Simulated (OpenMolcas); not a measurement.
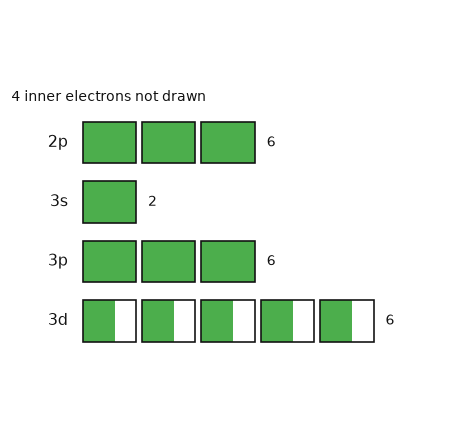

The outer shells of the leading configuration of the lowest level: a box for each of the 2l + 1 orbitals, shaded by the share of the shell that is filled, with the electron count at the right.

Ni⁴⁺: multiconfigurational calculation (part 1 of 2)

Ni⁴⁺, among 3 point charges of −1.5 e at 1.93 Å, trigonal planar (D3h), whose field is part of the energies. Computed at this level: state-averaged CASSCF, active space 6 electrons in the shell 3d, basis ANO-RCC-VDZP, DKH2 scalar Hamiltonian, spin-orbit coupling by RASSI with atomic mean-field integrals (OpenMolcas).

Key numbers:

| quantity | value |
| --- | --- |
| outcome | converged |
| energy of the lowest spin-free term | −1519.95047 hartree |
| energy of the lowest spin-orbit level | −1519.95322 hartree |
| largest spread among components of a term | 0.3 cm⁻¹ |
| hardware | 1 thread of Arm Neoverse V2, 24 GiB of memory available, shared host |
| wall time | 20 s |
| peak memory | 0.35 GiB |

Remarks:

Without dynamic correlation the splittings between terms come out too large, often by 20 to 50 %. Limits: point charges lack covalency, field too small at true ligand charges; small active space favours high spin, ground spin may be wrong.

The input:
```
&GATEWAY
Coord
1

Ni 0.0 0.0 0.0
Basis=ANO-RCC-VDZP
Group=NoSym
NoMove
AngMom=0.0 0.0 0.0
AMFI
XField
3 Angstrom 0
1.930000 0.000000 0.000000 -1.500000
-0.965000 1.671429 0.000000 -1.500000
-0.965000 -1.671429 0.000000 -1.500000
&SEWARD
&RASSCF
FileOrb=start.orb
Symmetry=1
Spin=5
nActEl=6 0 0
Inactive=9
Ras2=5
CIRoot=5 5 1
SDav=5
CIMx=300
Iter=120 100
PrWF=0.3
OrbListing=Nothing
MaxOrb=0
>>> COPY $Project.JobIph JOB001
&RASSCF
FileOrb=start.orb
Symmetry=1
Spin=3
nActEl=6 0 0
Inactive=9
Ras2=5
CIRoot=45 45 1
SDav=45
CIMx=300
Iter=120 100
PrWF=0.3
OrbListing=Nothing
MaxOrb=0
>>> COPY $Project.JobIph JOB002
&RASSCF
FileOrb=start.orb
Symmetry=1
Spin=1
nActEl=6 0 0
Inactive=9
Ras2=5
CIRoot=50 50 1
SDav=50
CIMx=300
Iter=120 100
PrWF=0.3
OrbListing=Nothing
MaxOrb=0
>>> COPY $Project.JobIph JOB003
&RASSI
NrOfJobIphs=3 5 45 50
1 2 3 4 5
1 2 3 4 5 6 7 8 9 10 11 12 13 14 15 16 17 18 19 20 21 22 23 24 25 26 27
28 29 30 31 32 33 34 35 36 37 38 39 40 41 42 43 44 45
1 2 3 4 5 6 7 8 9 10 11 12 13 14 15 16 17 18 19 20 21 22 23 24 25 26 27
28 29 30 31 32 33 34 35 36 37 38 39 40 41 42 43 44 45 46 47 48 49 50
IphNames
JOB001
JOB002
JOB003
EJob
SpinOrbit
DIPRint=1.0
SOCoupling=1000.0
Subsets=2
Property=9
'ANGMOM' 1 'ANGMOM' 2 'ANGMOM' 3 'MLTPL  1' 1 'MLTPL  1' 2 'MLTPL  1' 3
'AMFI' 1 'AMFI' 2 'AMFI' 3
SOProperty=3
'ANGMOM' 1 'ANGMOM' 2 'ANGMOM' 3
```

The file start.orb holds starting orbitals from an earlier step. A driver script formed the levels outside the program, from RASSI's spin-orbit matrix and the active-space energies, averaged over the components of each term or state.

Launched with:
```bash
OMP_NUM_THREADS=1 MOLCAS_MEM=1689 MOLCAS_PROJECT=a pymolcas a.inp > a.log  # once for each step of the input, in one work folder
```

Log (extracts):
```
--- SEWARD ---
Basis set label: NI.ANO-RCC...5S4P2D1F.

      Electronic valence basis set:
      ------------------
      Associated Effective Charge  28.000000 au
      Associated Actual Charge     28.000000 au
      Nuclear Model: Point charge

      Shell  nPrim  nBasis  Cartesian Spherical Contaminant
         s      21       5        X
         p      15       4        X
         d      10       2                 X
         f       6       1                 X
                  Relativistic Douglas-Kroll-Hess integrals:
                    - DKH order of Hamiltonian: 2
                    - DKH order of Properties : 0
                  Atomic mean-field integrals
--- RASSCF ---
Wave function specifications:
      -----------------------------

      Number of closed shell electrons          18
      Number of electrons in active shells       6
      Max number of holes in RAS1 space          0
      Max nr of electrons in RAS3 space          0
      Number of inactive orbitals                9
      Number of active orbitals                  5
      Number of secondary orbitals              20
      Spin quantum number                      2.0
      State symmetry                             1
Orbital specifications:
      -----------------------

      Symmetry species                           1
                                                 a
      Frozen orbitals                            0
      Inactive orbitals                          9
      Active orbitals                            5
      RAS1 orbitals                              0
      RAS2 orbitals                              5
      RAS3 orbitals                              0
      Secondary orbitals                        20
      Deleted orbitals                           0
      Number of basis functions                 34
      Number of CSFs                             5
      Number of root(s) required                 5
      Iter CI   SX   CI       RASSCF       Energy    max ROT     max BLB   max BLB  Level Ln srch  Step   QN
          iter iter root      energy       change     param      element    value   shift minimum  type update
 Nr of preliminary CI iterations:   1
      Total energies have been shifted. Add                -1000.00 au
        1   1    7    0  -519.04212483    0.00E+00  -2.09E-01*  10  23 1  8.74E-01*  0.00   0.00    SX    NO
        2   1    7    0  -519.89183196   -8.50E-01* -3.85E-02    9  22 1  4.12E-01*  0.00   0.00    SX    NO
        3   1    6    0  -519.92806489   -3.62E-02* -3.24E-02    8  21 1 -9.90E-02*  0.00   0.00    SX    NO
        4   1    6    0  -519.93541821   -7.35E-03* -1.75E-02    9  22 1  7.45E-02*  0.00   0.00    SX    NO
        5   1    6    0  -519.93766816   -2.25E-03* -6.47E-03    8  21 1 -4.14E-02*  0.00   0.63    QN   YES
        6   1    5    0  -519.93891947   -1.25E-03* -2.94E-04    8  21 1 -1.16E-03*  0.00   1.04    QN   YES
        7   1    3    0  -519.93892132   -1.84E-06* -4.19E-06    9  22 1  5.80E-05   0.00   1.00    QN   YES
        8   1    3    0  -519.93892132   -1.29E-09  -7.03E-07    9  22 1  7.17E-06   0.00   1.15    QN   YES
      Convergence after  8 iterations
        9   1    3    0  -519.93892132   -1.84E-11  -7.03E-07    7  14 1  1.88E-07   0.00   1.15    QN   YES
      Natural orbitals and occupation numbers for root  1
      sym 1:   1.000000   1.000000   2.000000   1.000000   1.000000
      Natural orbitals and occupation numbers for root  2
      sym 1:   1.000000   2.000000   1.000000   1.000000   1.000000
      Natural orbitals and occupation numbers for root  3
      sym 1:   1.000000   2.000000   1.000000   1.000000   1.000000
::    RASSCF root number  1 Total energy:  -1519.95046928
::    RASSCF root number  2 Total energy:  -1519.94629988
::    RASSCF root number  3 Total energy:  -1519.94629988
::    RASSCF root number  4 Total energy:  -1519.92576877
::    RASSCF root number  5 Total energy:  -1519.92576877
--- RASSCF ---
Wave function specifications:
      -----------------------------

      Number of closed shell electrons          18
      Number of electrons in active shells       6
      Max number of holes in RAS1 space          0
      Max nr of electrons in RAS3 space          0
      Number of inactive orbitals                9
      Number of active orbitals                  5
      Number of secondary orbitals              20
      Spin quantum number                      1.0
      State symmetry                             1
Orbital specifications:
      -----------------------

      Symmetry species                           1
                                                 a
      Frozen orbitals                            0
      Inactive orbitals                          9
      Active orbitals                            5
      RAS1 orbitals                              0
      RAS2 orbitals                              5
      RAS3 orbitals                              0
      Secondary orbitals                        20
      Deleted orbitals                           0
      Number of basis functions                 34
      Number of CSFs                            45
      Number of root(s) required                45
      Iter CI   SX   CI       RASSCF       Energy    max ROT     max BLB   max BLB  Level Ln srch  Step   QN
          iter iter root      energy       change     param      element    value   shift minimum  type update
 Nr of preliminary CI iterations:   1
      Total energies have been shifted. Add                -1000.00 au
        1   1    6    0  -519.73545047    0.00E+00  -8.80E-03   10  23 1 -2.40E-02*  0.00   0.00    SX    NO
        2   1    6    0  -519.73608585   -6.35E-04* -3.48E-03    9  21 1 -1.89E-02*  0.00   0.00    SX    NO
        3   1    6    0  -519.73620399   -1.18E-04* -2.29E-03    9  21 1  8.98E-03*  0.00   0.00    SX    NO
        4   1    6    0  -519.73624393   -3.99E-05* -1.34E-03    9  21 1 -5.64E-03*  0.00   0.00    SX    NO
        5   1    6    0  -519.73625819   -1.43E-05* -5.02E-04    9  21 1  3.33E-03*  0.00   0.63    QN   YES
        6   1    3    0  -519.73626606   -7.87E-06*  1.06E-06   10  23 1 -4.36E-06   0.00   1.00    QN   YES
        7   1    2    0  -519.73626606   -2.43E-11  -2.65E-08    7  22 1 -2.45E-07   0.00   1.01    QN   YES
      Convergence after  7 iterations
        8   1    2    0  -519.73626606    6.82E-13  -2.65E-08    7  22 1 -3.30E-08   0.00   1.01    QN   YES
      Natural orbitals and occupation numbers for root  1
      sym 1:   0.999864   1.500000   1.000000   1.500000   1.000136
      Natural orbitals and occupation numbers for root  2
      sym 1:   1.000136   1.500000   1.000000   1.500000   0.999864
      Natural orbitals and occupation numbers for root  3
      sym 1:   1.082645   0.999966   1.834710   1.000034   1.082645
::    RASSCF root number  1 Total energy:  -1519.81293821
::    RASSCF root number  2 Total energy:  -1519.81293821
::    RASSCF root number  3 Total energy:  -1519.81109570
::    RASSCF root number  4 Total energy:  -1519.81109570
::    RASSCF root number  5 Total energy:  -1519.81000832
::    RASSCF root number  6 Total energy:  -1519.81000701
::    RASSCF root number  7 Total energy:  -1519.80815063
::    RASSCF root number  8 Total energy:  -1519.80815063
::    RASSCF root number  9 Total energy:  -1519.80657807
::    RASSCF root number 10 Total energy:  -1519.80657807
::    RASSCF root number 11 Total energy:  -1519.80617552
::    RASSCF root number 12 Total energy:  -1519.79591003
::    RASSCF root number 13 Total energy:  -1519.79591003
::    RASSCF root number 14 Total energy:  -1519.79500010
::    RASSCF root number 15 Total energy:  -1519.79064724
::    RASSCF root number 16 Total energy:  -1519.79064724
::    RASSCF root number 17 Total energy:  -1519.78636933
::    RASSCF root number 18 Total energy:  -1519.78636933
::    RASSCF root number 19 Total energy:  -1519.78634064
::    RASSCF root number 20 Total energy:  -1519.78633104
::    RASSCF root number 21 Total energy:  -1519.78436347
::    RASSCF root number 22 Total energy:  -1519.77522309
::    RASSCF root number 23 Total energy:  -1519.77265137
::    RASSCF root number 24 Total energy:  -1519.77265137
::    RASSCF root number 25 Total energy:  -1519.77035056
::    RASSCF root number 26 Total energy:  -1519.77035056
::    RASSCF root number 27 Total energy:  -1519.76886699
::    RASSCF root number 28 Total energy:  -1519.76886230
::    RASSCF root number 29 Total energy:  -1519.76635260
::    RASSCF root number 30 Total energy:  -1519.76635260
--- RASSCF ---
Wave function specifications:
      -----------------------------

      Number of closed shell electrons          18
      Number of electrons in active shells       6
      Max number of holes in RAS1 space          0
      Max nr of electrons in RAS3 space          0
      Number of inactive orbitals                9
      Number of active orbitals                  5
      Number of secondary orbitals              20
      Spin quantum number                      0.0
      State symmetry                             1
Orbital specifications:
      -----------------------

      Symmetry species                           1
                                                 a
      Frozen orbitals                            0
      Inactive orbitals                          9
      Active orbitals                            5
      RAS1 orbitals                              0
      RAS2 orbitals                              5
      RAS3 orbitals                              0
      Secondary orbitals                        20
      Deleted orbitals                           0
      Number of basis functions                 34
      Number of CSFs                            50
      Number of root(s) required                50
      Iter CI   SX   CI       RASSCF       Energy    max ROT     max BLB   max BLB  Level Ln srch  Step   QN
          iter iter root      energy       change     param      element    value   shift minimum  type update
 Nr of preliminary CI iterations:   1
      Total energies have been shifted. Add                -1000.00 au
        1   1    6    0  -519.63534645    0.00E+00  -3.78E-03   14  27 1 -1.04E-02*  0.00   0.00    SX    NO
        2   1    6    0  -519.63550534   -1.59E-04* -1.49E-03    9  21 1 -9.49E-03*  0.00   0.00    SX    NO
        3   1    6    0  -519.63553489   -2.95E-05* -9.85E-04    9  21 1  4.51E-03*  0.00   0.00    SX    NO
        4   1    5    0  -519.63554496   -1.01E-05* -5.77E-04    9  21 1 -2.85E-03*  0.00   0.00    SX    NO
        5   1    5    0  -519.63554857   -3.61E-06* -2.17E-04    9  21 1  1.68E-03*  0.00   0.63    QN   YES
        6   1    2    0  -519.63555057   -2.01E-06*  3.06E-07   14  27 1 -1.17E-06   0.00   1.00    QN   YES
        7   1    2    0  -519.63555057    2.05E-12   2.51E-08    7  22 1 -1.62E-07   0.00   0.18    QN   YES
      Convergence after  7 iterations
        8   1    2    0  -519.63555057   -1.59E-12   2.51E-08    9  21 1 -5.64E-08   0.00   0.18    QN   YES
      Natural orbitals and occupation numbers for root  1
      sym 1:   1.000000   1.000000   2.000000   1.000000   1.000000
      Natural orbitals and occupation numbers for root  2
      sym 1:   1.000000   1.000000   2.000000   1.000000   1.000000
      Natural orbitals and occupation numbers for root  3
      sym 1:   1.000182   1.500000   1.000000   1.500000   0.999818
::    RASSCF root number  1 Total energy:  -1519.75218154
::    RASSCF root number  2 Total energy:  -1519.75218154
::    RASSCF root number  3 Total energy:  -1519.74795474
::    RASSCF root number  4 Total energy:  -1519.74795474
::    RASSCF root number  5 Total energy:  -1519.74397912
::    RASSCF root number  6 Total energy:  -1519.74397912
::    RASSCF root number  7 Total energy:  -1519.74054080
::    RASSCF root number  8 Total energy:  -1519.74053416
::    RASSCF root number  9 Total energy:  -1519.73951127
::    RASSCF root number 10 Total energy:  -1519.73892744
::    RASSCF root number 11 Total energy:  -1519.73892744
::    RASSCF root number 12 Total energy:  -1519.73864677
::    RASSCF root number 13 Total energy:  -1519.73864677
::    RASSCF root number 14 Total energy:  -1519.73068693
::    RASSCF root number 15 Total energy:  -1519.73063022
::    RASSCF root number 16 Total energy:  -1519.73063022
::    RASSCF root number 17 Total energy:  -1519.72949040
::    RASSCF root number 18 Total energy:  -1519.72949040
::    RASSCF root number 19 Total energy:  -1519.72698733
::    RASSCF root number 20 Total energy:  -1519.72697714
::    RASSCF root number 21 Total energy:  -1519.72455291
::    RASSCF root number 22 Total energy:  -1519.72455291
::    RASSCF root number 23 Total energy:  -1519.70061642
::    RASSCF root number 24 Total energy:  -1519.68864689
::    RASSCF root number 25 Total energy:  -1519.68864689
::    RASSCF root number 26 Total energy:  -1519.67599471
::    RASSCF root number 27 Total energy:  -1519.67599471
::    RASSCF root number 28 Total energy:  -1519.66449854
::    RASSCF root number 29 Total energy:  -1519.65471701
::    RASSCF root number 30 Total energy:  -1519.65471139
```

(Continued in part 2.)
